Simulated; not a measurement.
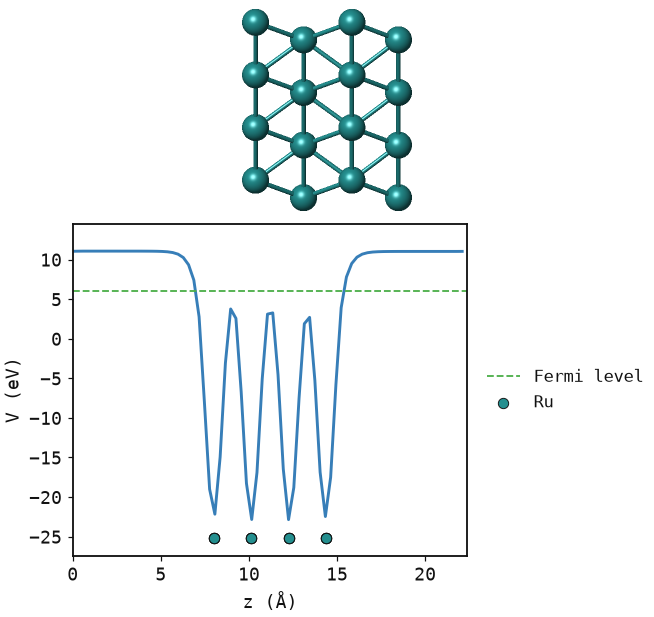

Plane-averaged electrostatic potential energy of an electron across the slab; circles at the bottom mark the heights of the atoms (positions after relaxation). The structure is drawn too.

The material is a (001) slab cut from Ru (P6_3/mmc), 16 atoms in the cell; a = 5.40 Å, b = 5.40 Å, c = 22.40 Å, α = 90.00°, β = 90.00°, γ = 120.00°.

DFT PBE+D3(BJ), scalar-relativistic, plane waves, PAW, no spin polarisation, 4×4×1 k mesh, Gaussian smearing of 0.1 eV.

Q: Read off the work function of each face.

A: The work function is 4.97 eV on the top face and 5.00 eV on the bottom face. The two vacuum levels nearly agree, so the slab has next to no dipole along its normal.

Q: How thick are slab and vacuum?

A: The outermost atoms are 6.3 Å apart, which leaves 16.1 Å of vacuum in a cell 22.4 Å high.

Cost: a run of the PBE+D3(BJ) relaxation behind this (16 atoms in its input) needed 2.1 min of wall time on 8 threads of Intel Xeon at 2.5 GHz (Skylake/Cascade Lake), with a peak memory of 1.6 GiB. The host was shared, and the program was a development build.
